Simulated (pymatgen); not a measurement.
# Two forms of Be₂BH₃O₅ told apart by their powder lines

Be₂BH₃O₅ is shown here in two structures: triclinic P1 with a = 4.417 Å, b = 4.434 Å, c = 5.276 Å, α = 91.6°, β = 90.9° and γ = 119.8°, and monoclinic Cc with a = 7.746 Å, b = 4.428 Å, c = 10.807 Å and β = 92.0°; both cells were computed by DFT. Both X-ray powder patterns were calculated from the crystal structure from 2° to 40° for Cu Kα radiation (1.5418 Å) (kinematic theory, neutral, spherical atoms, the atoms at rest). Lines under 1 % of the strongest are left out.

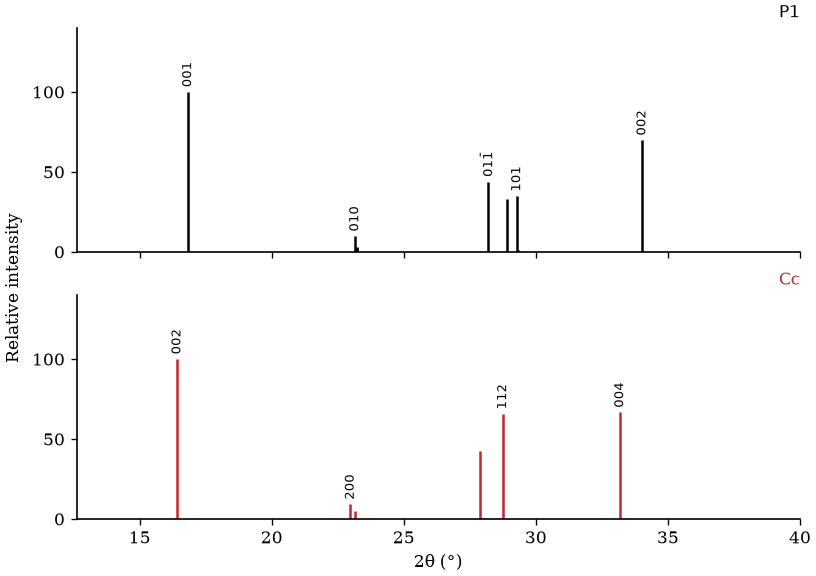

A line at 34.02° (70 %) points to P1: Cc has none within 0.6° of it. A line at 33.18° (67 %) points to Cc: P1 has none within 0.6° of it. The P1 form takes 8.1 Å³ an atom, the Cc form 8.4 Å³. The simulation doesn't tell which of the two is stable.

What the underlying runs cost (pymatgen, X-ray powder pattern, Be2BH3O5): 2 runs, 1.3 to 1.4 s each, on 1 thread of Arm Neoverse V2, shared host.
